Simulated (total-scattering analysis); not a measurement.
# Simulated diffraction from a liquid mixture of 1,4-dioxane and H₂O

The sample is a liquid mixture of 1,4-dioxane and H₂O at 340 K, 705 atoms in a periodic box. The method: classical molecular dynamics, MMFF94 bonds, angles, torsions, charges and radii (Halgren, J. Comput. Chem. 17, 490 (1996)) in harmonic and 12-6 forms; SPC/E water (Berendsen, Grigera and Straatsma, J. Phys. Chem. 91, 6269 (1987)). The density is 1.02 g/cm³, the mean pressure 0.1 GPa at fixed volume. All curves are averages over 8.4 ps.

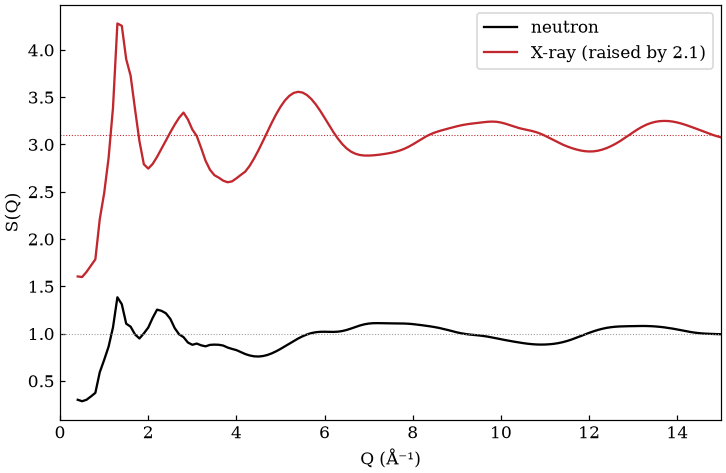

The X-ray curve is highest at Q = 1.35 Å⁻¹ (S ≈ 2.3), the neutron curve at 1.33 Å⁻¹ (S ≈ 1.4). The two differ because they weigh the pairs of atoms differently: C–O counts for 31 % with X-rays (at Q = 0, by the numbers of electrons) and 7 % with neutrons, H–H for 3 % and 39 %. For neutrons all hydrogen is taken as deuterium. A peak at 1.35 Å⁻¹, the first clear one of the X-ray curve, means a repeat length of 2π/1.35 = 4.65 Å. Beyond 6 Å⁻¹ the maxima of the X-ray curve follow one another every 4.36 Å⁻¹ or so. Such a ripple comes from one sharp distance of about 2π/4.36 = 1.4 Å: the nearest C–O pairs, 1.44 Å apart. S(Q) may fall below zero in this (Faber–Ziman) form, because a smooth part from the difference between the atoms, ⟨f²⟩ − ⟨f⟩², is taken off first.

| pair | share for X-rays at Q = 0 (%) | share for neutrons (%) |
| --- | --- | --- |
| H–H | 3.2 | 39.5 |
| C–O | 31.3 | 6.9 |
| O–O | 26.9 | 3.9 |
| O–H | 18.7 | 24.8 |
| C–H | 10.8 | 22.0 |
| C–C | 9.1 | 3.1 |

Run time: 1.9 min on 1 thread of Arm Neoverse V2, shared host (LAMMPS, dynamics of 48300 steps in all, H86C24O31, 705 atoms).

[The MMFF94 radii named for the starting cell were scaled by 0.96; in molecules described by MMFF94, hydrogen bound to N, O or S took a small fixed 12-6 site in their place.]
